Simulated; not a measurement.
# InAs (F-43m): optical mode 1, singlet against strain, fitted and tested on a withheld row

The database entry behind the starting cell differs from later determinations by our own check (about 0.4 % short), so it need not match the best structure at ambient conditions.

System: InAs (F-43m), 1 As and 1 In in the cell. From the study “InAs (F-43m) under biaxial strain in the (001) plane”.

Method: DFT LDA, scalar-relativistic, plane waves, PAW; PAW set soft_1. Settings shared by all rows: cutoff 420 eV, 12×12×12 k-mesh, Gaussian occupations. These are harmonic frequencies at zero temperature: anharmonic shifts, linewidths and thermal expansion are left out. The PAW files were made for PBE; the program adapts parts of them to the functional of the run, but their partial waves stay those of PBE, an approximation that was not tested in this session. Only the zone centre was solved, so an instability at another wavevector cannot show here. The k mesh is shifted off Γ, so the gap on the mesh misses a band edge that lies there. The shift also lowers the symmetry that the program can use, which splits degenerate modes slightly; labels are left out.

Optical modes are counted from below at rest and tracked from member to member by their patterns, and modes that stay within 0.3 cm⁻¹ of each other stand once; labels, where given, are those at rest; the edges not held and the atoms are relaxed in each cell; all runs use 12×12×12 k points and Gaussian smearing of 0.015 eV.

Results; the value marked ? is withheld:

| strain (%) | optical mode 1, singlet (cm⁻¹) |
| --- | --- |
| -4 | 230.78 |
| -3 | 226.79 |
| -2 | 222.86 |
| -1 | ? |
| 0 | 215.24 |
| 1 | 211.55 |
| 2 | 207.97 |
| 3 | 204.46 |
| 4 | 201.04 |

**Question.** Choose a law, fit it, and give the withheld optical mode 1, singlet (strain = -1 %).

**Law.** A mode that keeps its pattern shifts smoothly with strain, linearly at first; a cubic holds the slope and its change. In symbols, ω = c0 + c1 x + c2 x² + c3 x³, x in %, with optical mode 1, singlet in cm⁻¹.

**Fit.** Least squares on 8 rows gives c0 = 215.243, c1 = -3.7265, c2 = 0.041926 and c3 = 5.6010e-4.

| strain (%) | computed | fit | computed − fit |
| --- | --- | --- | --- |
| -4 | 230.78 | 230.784 | -0.004 |
| -3 | 226.79 | 226.785 | 0.005 |
| -2 | 222.86 | 222.859 | 0.001 |
| 0 | 215.24 | 215.243 | -0.003 |
| 1 | 211.55 | 211.559 | -0.009 |
| 2 | 207.97 | 207.962 | 0.008 |
| 3 | 204.46 | 204.456 | 0.004 |
| 4 | 201.04 | 201.044 | -0.004 |

At zero strain the mode shifts by -3.73 cm⁻¹, or -1.73 %, for each percent of strain.

**Prediction.** At strain = -1 % the law predicts 219.011 cm⁻¹. The computed value is 219.02 cm⁻¹, 0.009 above the prediction (under 0.1 % of it). The row lies between fitted rows, so this is an interpolation. The miss is 1.7 times the rms residual of the fit, 0.005.

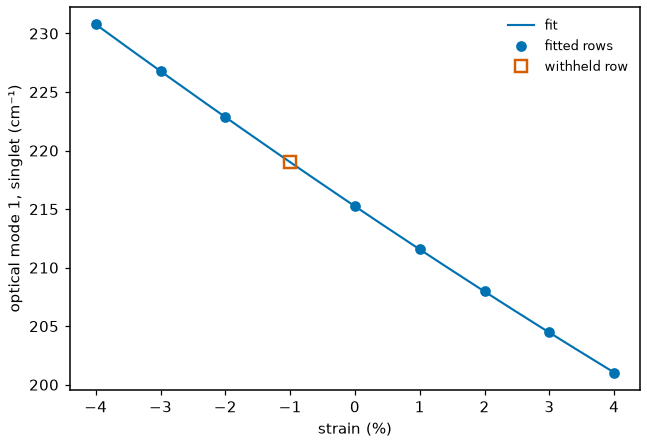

The rows, the fitted law and the withheld row.

Wall times in the study that this comes from, which may hold more runs than are used here (LDA, InAs, 2 atoms, k-mesh 12×12×12, cutoff 420 eV), all on 4 threads of Arm Neoverse V1, shared host:

| run | runs | wall time |
| --- | --- | --- |
| cell relaxation | 10 | 8.9 to 54 s each |
| DFPT phonons | 9 | 41 s to 1.9 min each |

[Hosts, paths, dates, database ids (printed as entryN), source tags and the programs' standing remarks are cut or masked in the printed files.]
